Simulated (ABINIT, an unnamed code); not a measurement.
# Excitons of TePb (Fm-3m): kernels and approximations, part 3 of 3

How far does the k mesh set the exciton binding of TePb (Fm-3m)?

ABINIT 10.8.3 and the unnamed code; PBE and many-body steps on it, plane waves. Known limits of the many-body steps: not at the basis limit; model gap, bands may invert with spin-orbit coupling; mesh may overstate the screening; no spin-orbit coupling; coarse k mesh; bindings not settled in the k mesh.

So far. Step 8 (Dielectric constant by perturbation theory): The field response gives a mean ε∞ of 28.52, which the model screening below takes as its input. Step 10 (Empty states on the mesh, 6×6×6 mesh, 37 bands): On this mesh the gap is 0.939 eV.

## Step 12: Empty states on the mesh, 8×8×8 mesh, 37 bands

This step: DFT, PBE, plane waves, norm-conserving pseudopotentials.

Contents of run.abi:

```
acell 3*1.0 Angstrom
rprim 
  -0.000000000000 3.231000000000 3.231000000000
  3.231000000000 0.000000000000 3.231000000000
  3.231000000000 3.231000000000 0.000000000000
ntypat 2
znucl 52 82
natom 2
typat 1 2
xred 
  0.500000000000 0.500000000000 0.500000000000
  0.000000000000 0.000000000000 0.000000000000
pp_dirpath "pseudos"
pseudos "Te.upf, Pb.upf"
ecut 39
ngkpt 8 8 8
nshiftk 1
shiftk 0.11 0.21 0.31
kptopt 3
chksymbreak 0
iscf -2
irdden 1
istwfk *1
nband 37
nbdbuf 4
tolwfr 1e-09
nstep 60
prtvol 0
indata_prefix "in"
outdata_prefix "out"
tmpdata_prefix "tmp"
```

Run with:

```bash
> OMP_NUM_THREADS=1 mpirun -n 8 abinit run.abi > log
```

Numbers of over 12 decimals in the logs are rounded to 6 here.

Log:

```text
.Version 10.8.3 of ABINIT. v10.8.2 released Aug 2026.

 Symmetries : space group Fm -3 m (#225); Bravais cF (face-center cubic)
[... echo of the input left out ...]
== DATASET  1 ==================================================================
-   mpi_nproc: 8, omp_nthreads: 1 (-1 if OMP is not activated)

--- !DatasetInfo
iteration_state: {dtset: 1, }
dimensions: {natom: 2, nkpt: 512, mband: 37, nsppol: 1, nspinor: 1, nspden: 1, mpw: 5321, }
cutoff_energies: {ecut:  39.0, pawecutdg:  -1.0, }
[...]
-0.34877   -0.34877   -0.17568    0.05854    0.21565    0.21615    0.21774    0.41064
   0.41424    0.41551    0.47785    0.48086    0.48162    0.54025    0.54781    0.56302
   0.56626    0.93059    0.93391    0.93436    0.97798
 prteigrs : prtvol=0 or 1, do not print more k-points.

== END DATASET(S) ==============================================================
================================================================================

 -outvars: echo values of variables after computation  --------
            nband          37
             nkpt         512
          spgroup         225
 [... the other variables as echoed above ...]

 Calculation completed.
```

Numbers from this step:

| Quantity | Value |
| --- | --- |
| gap | 0.8629 eV |
| k of the valence top | -0.4862, -0.4737, -0.4612 |
| k of the conduction bottom | -0.4862, -0.4737, -0.4612 |
| least direct gap | 0.8629 eV |
| k points computed | 512 |
| lowest point of the top converged band, above the valence top | 8.245 eV |

On this mesh the gap is 0.863 eV.

## Step 13: Denser, shifted k mesh (8×8×8)

This step: Bethe-Salpeter equation on PBE with a scissors shift, plane waves, norm-conserving pseudopotentials.

Edit run.abi of step 12 so:

```diff
@@ -20,10 +20,23 @@
 chksymbreak 0
-iscf -2
+istwfk *1
+occopt 1
+irdwfk 1
+optdriver 99
+bs_calctype 1
+mbpt_sciss 0.168 eV
+bs_loband 21
+nband 27
+bs_exchange_term 1
+bs_coulomb_term 21
+bs_coupling 0
+bs_algorithm 2
+bs_freq_mesh 0 7 0.05 eV
+zcut 0.15 eV
+ecuteps 3
+ecutwfn 19.5
+inclvkb 2
+mdf_epsinf 28.52
 irdden 1
-istwfk *1
-nband 37
-nbdbuf 4
-tolwfr 1e-09
-nstep 60
-prtvol 0
+bs_haydock_niter 300
+bs_haydock_tol -0.02 0
 indata_prefix "in"
```

Log:

```text
.Version 10.8.3 of ABINIT. v10.8.2 released Aug 2026.

 Symmetries : space group Fm -3 m (#225); Bravais cF (face-center cubic)
[... echo of the input left out ...]
== DATASET  1 ==================================================================
-   mpi_nproc: 8, omp_nthreads: 1 (-1 if OMP is not activated)

--- !DatasetInfo
iteration_state: {dtset: 1, }
dimensions: {natom: 2, nkpt: 512, mband: 27, nsppol: 1, nspinor: 1, nspden: 1, mpw: 1894, }
cutoff_energies: {ecut:  19.5, pawecutdg:  -1.0, }
[...]
0.0500  28.3073   0.1109  26.2169   0.0844  27.5720   0.0994
   0.1000  28.3610   0.2229  26.2581   0.1694  27.6205   0.1998
[...]
0.4000  29.4942   0.9983  27.1174   0.7390  28.6352   0.8801
   0.4500  29.8369   1.1629  27.3740   0.8532  28.9398   1.0192

== END DATASET(S) ==============================================================
================================================================================

 -outvars: echo values of variables after computation  --------
           etotal      0.0000000000E+00
            nband          27
             nkpt         512
          spgroup         225
 [... the other variables as echoed above ...]

 Calculation completed.
```

Hardware: 8 MPI ranks.

This step gave:

| Quantity | Value |
| --- | --- |
| direct gap of the transition levels | 1.031 eV |
| transitions in the window | 6144 |
| Coulomb term of one mesh cell | 0.04404 eV |

Mean over the three Cartesian directions of q; broadening 0.15 eV; transition window only. Limits: finite bands, cutoff and mesh; no spin-orbit coupling; exciton not shown settled in the k mesh. The ε₂ by photon energy; read off at these points:

```
photon energy (eV)   BSE  no electron-hole interaction  Kohn-Sham, no shift
              0.00     0                             0                    0
              0.50  1.17                         0.979                 1.35
              1.00  4.86                          3.81                 5.57
              1.50  26.3                          18.5                 29.3
              2.00  72.7                          61.3                 70.5
              2.15  68.2                          70.6                 57.6
              2.50  31.0                          39.6                 29.8
              3.00  13.6                          16.9                 13.9
              3.50  7.32                          9.33                 7.53
              4.00  4.08                          4.98                 4.48
              4.50  2.80                          3.38                 2.91
              5.00  2.14                          2.44                 2.42
              5.50  2.62                          2.72                 3.14
              6.00  3.55                          3.59                 4.02
              6.50  4.05                          4.36                 4.71
```

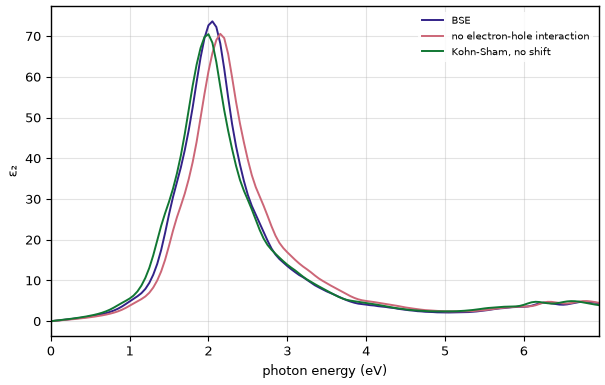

ε₂ against photon energy.

## Step 14: Negative scissors

Edit run.abi of step 13 so:

```diff
@@ -15,6 +15,6 @@
 ecut 39
-ngkpt 8 8 8
+ngkpt 4 4 4
 nshiftk 1
-shiftk 0.11 0.21 0.31
-kptopt 3
+shiftk 0 0 0
+kptopt 1
 chksymbreak 0
@@ -25,18 +25,15 @@
 bs_calctype 1
-mbpt_sciss 0.168 eV
+mbpt_sciss -3.0 eV
 bs_loband 21
-nband 27
+nband 26
 bs_exchange_term 1
-bs_coulomb_term 21
+bs_coulomb_term 11
 bs_coupling 0
-bs_algorithm 2
-bs_freq_mesh 0 7 0.05 eV
+bs_algorithm 1
+bs_freq_mesh 0 1 0.05 eV
 zcut 0.15 eV
-ecuteps 3
+ecuteps 4
 ecutwfn 19.5
 inclvkb 2
-mdf_epsinf 28.52
-irdden 1
-bs_haydock_niter 300
-bs_haydock_tol -0.02 0
+irdscr 1
 indata_prefix "in"
```

Log:

```text
.Version 10.8.3 of ABINIT. v10.8.2 released Aug 2026.

 Symmetries : space group Fm -3 m (#225); Bravais cF (face-center cubic)
================================================================================
 Values of the parameters that define the memory need of the present run
     intxc =       0    ionmov =       0      iscf =       7    lmnmax =       8
     lnmax =       8     mgfft =      36  mpssoang =       4    mqgrid =    3001
     natom =       2  nloc_mem =       1    nspden =       1   nspinor =       1
    nsppol =       1      nsym =      48    n1xccc =    2501    ntypat =       2
    occopt =       1   xclevel =       2
-    mband =          26        mffmem =           1         mkmem =           1
       mpw =        1893          nfft =       46656          nkpt =           8
================================================================================
  Rough estimation (10% accuracy) of disk space for files :
================================================================================

--------------------------------------------------------------------------------
------------- Echo of variables that govern the present computation ------------
--------------------------------------------------------------------------------
 -outvars: echo values of preprocessed input variables --------
            acell      1.8897261259E+00  1.8897261259E+00  1.8897261259E+00 Bohr

     bs_algorithm           1
     bs_freq_mesh      0.00000000E+00  3.67493222E-02  1.83746611E-03 Hartree
        bs_loband          21
      chksymbreak           0
             ecut      1.95000000E+01 Hartree
          ecuteps      4.00000000E+00 Hartree
          ecutwfn      1.95000000E+01 Hartree
-          fftalg         312
           irdscr           1
[...]
q = (  0.000000  1.122084  0.000000) [r.l.u.]
 q = (  0.000000  0.000000  1.122084) [r.l.u.]
 q = (  0.000000  0.971753  0.971753) [r.l.u.]
 q = (  0.971753  0.000000  0.971753) [r.l.u.]
 q = (  0.971753  0.971753  0.000000) [r.l.u.]
 Number of electrons calculated from density =   45.8229; Expected =   46.0000
 average of density, n =  0.100657
 r_s =    1.3336
 omega_plasma =   30.6040 [eV]

. Writing resonant excitonic Hamiltonian on file out_BSR; file size=   0.00 [Gb].
 Direct diagonalization of the resonant excitonic Hamiltonian, Matrix size= 576
. Using LAPACK sequential version.
 Excitonic eigenvalues in eV up to n=   32
************************************************************-964.99798-878.71655
-831.50493-734.15254-646.08215-629.72480-587.67880-573.11291-511.48186-503.96088
-448.23453-433.53192-415.37451-397.35128-373.90636-353.95842-334.43245-324.37452
-314.19176-304.96398-292.81863-285.42677-275.33449-262.73555-254.40561-248.63014

 First excitonic eigenvalue= ******* [eV]
 Last  excitonic eigenvalue= 1998.86 [eV]

 GW  direct gap       0.00  0.00 [eV]
 EXC direct gap       0.05  0.00 [eV]
 EXC binding energy  -0.05  0.00 [eV]

 Excitonic eigenvalues up to the GW energy gap [eV]

 Macroscopic dielectric function:
 omega [eV] <KS_RPA_nlf>  <GW_RPA_nlf>  <BSE>
   0.0000  39.5601   0.0000 -53.8652   0.0000  40.3168   0.0000
   0.0500  39.6051   0.2937 -53.8631  -3.3535  40.0795   2.4943
   0.1000  39.7408   0.5949 -53.5239  -7.1510  39.4982   4.7710
[...]
0.4000  42.7385   3.1885 -47.0001 -15.0294  33.9882  12.8467
   0.4500  43.6789   3.9648 -49.0152 -18.0539  33.9721  13.7593

 Writing KS-RPA macroscopic dielectric function without local fields to file: out_RPA_NLF_MDF
 Writing GW-RPA macroscopic dielectric function without local fields to file: out_GW_NLF_MDF
 Writing EXC Macroscopic dielectric function to file: out_EXC_MDF

--- !ERROR
message: |
    The integral of the imaginary of dielectric function is negative !!!

--- !ERROR
message: |
    The integral of the imaginary of dielectric function is negative !!!

--- from the log ---
The integral of the imaginary of dielectric function is negative !!!
```

The run stopped with an error.

The program's words: The integral of the imaginary of dielectric function is negative !!!

The fault put into this input: negative scissors.

## Step 15: The runs together

```
                           run   mesh  transitions  broadening (eV)  direct gap (eV)  lowest state (eV)  binding (eV)  mesh cell's term (eV)  tallest peak (eV)  height
                      excitons  4×4×4          768             0.15            0.907              0.861         0.046                  0.065               1.40    74.0
    triplet (no exchange term)  4×4×4          576             0.15            0.907              0.839         0.068                  0.065                  -       -
           beyond Tamm-Dancoff  4×4×4          576             0.15            0.907              0.860         0.047                  0.065               1.40    73.0
               model screening  4×4×4          768             0.15            0.907                  -             -                  0.088               1.35    70.7
denser, shifted k mesh (6×6×6)  6×6×6         2592             0.15            1.107                  -             -                  0.059               2.00    67.4
denser, shifted k mesh (8×8×8)  8×8×8         6144             0.15            1.031                  -             -                  0.044               2.05    73.6
```

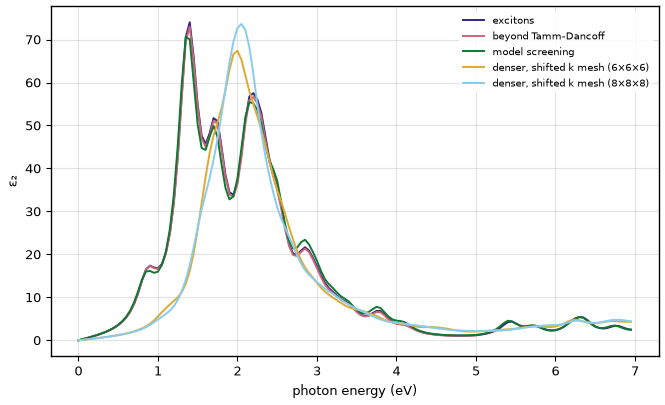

The spectra of the runs.

## Step 16: Results

* excitons: lowest state 0.861 eV (not settled in the k mesh)
* triplet (no exchange term): lowest state 0.839 eV (not settled in the k mesh)
* beyond Tamm-Dancoff: lowest state 0.860 eV (not settled in the k mesh)
* model screening: tallest peak 1.4 eV
* denser, shifted k mesh (6×6×6): tallest peak 2.0 eV
* denser, shifted k mesh (8×8×8): tallest peak 2.0 eV

On the 4×4×4 mesh the lowest exciton lies at 0.861 eV, 0.046 eV below the direct gap; one cell of the mesh carries a screened Coulomb term of 0.07 eV, so this binding is not shown settled. That state is dark or weak; the first strong one lies at 0.867 eV. Bindings below are those of the lowest state. Triplet (no exchange term), against «excitons (4×4×4)»: the lowest state moves by −0.022 eV (keys changed: nband, bs_exchange_term and bs_freq_mesh). Triplets are dark. Beyond Tamm-Dancoff, against «excitons (4×4×4)»: the lowest state stays within 0.01 eV (keys changed: nband, bs_coupling and bs_freq_mesh). Model screening, against «excitons (4×4×4)»: the tallest peak goes from 1.40 eV to 1.35 eV (keys changed: bs_coulomb_term, bs_algorithm, irdscr, mdf_epsinf, irdden, bs_haydock_niter and bs_haydock_tol). Denser, shifted k mesh (6×6×6), against «model screening (4×4×4)»: the tallest peak goes from 1.35 eV to 2.00 eV (keys changed: ngkpt, shiftk, kptopt and ecuteps). Denser, shifted k mesh (8×8×8), against «denser, shifted k mesh (6×6×6)»: the tallest peak goes from 2.00 eV to 2.05 eV (keys changed: ngkpt). For «beyond Tamm-Dancoff» the program prints the energy to 0.01 eV alone, so further digits and smaller shifts mean nothing. A rigid shift treats all transitions alike. In the G0W0 table the openings from the upper filled bands to the empty bands at the same k run from +0.17 to +0.51 eV (median +0.42), where the shift is +0.17 eV, so peaks stand off by such differences. Lines within a few meV of each other can be one level split by numerical noise, or distinct levels. Screening is static and electronic alone, and only transitions inside the band window count. Where an edge is built on 6p states of lead, bismuth or thallium, scalar-relativistic gaps usually stand too wide, by a few tenths to over one eV. The many-body steps are scalar-relativistic: spin-orbit coupling is not in them.

[Paths, hosts, dates, memory and timing lines, banners, echoed tables and standing remarks are left out of the program output.]

[Logs are printed without paths, hosts, clocks, repeated set-up lines and the standing remarks that a program may print on its own settings, such as how far it seeks lower states.]

[Runs of the session that timed out or met a known fault of the program may be left out.]

[Hosts, paths, dates, database ids (printed as entryN), source tags and the programs' standing remarks are cut or masked in the printed files.]

[G0W0 gaps are taken among the corrected bands and points alone; a level outside them can change the order at an edge.]

[Where the unnamed code stands beside ABINIT at settings called matched, ABINIT's density can come from a denser mesh and the files from another edition; pairs whose starting gaps differed by over 0.03 eV were left out, so agreement reads better than it is.]
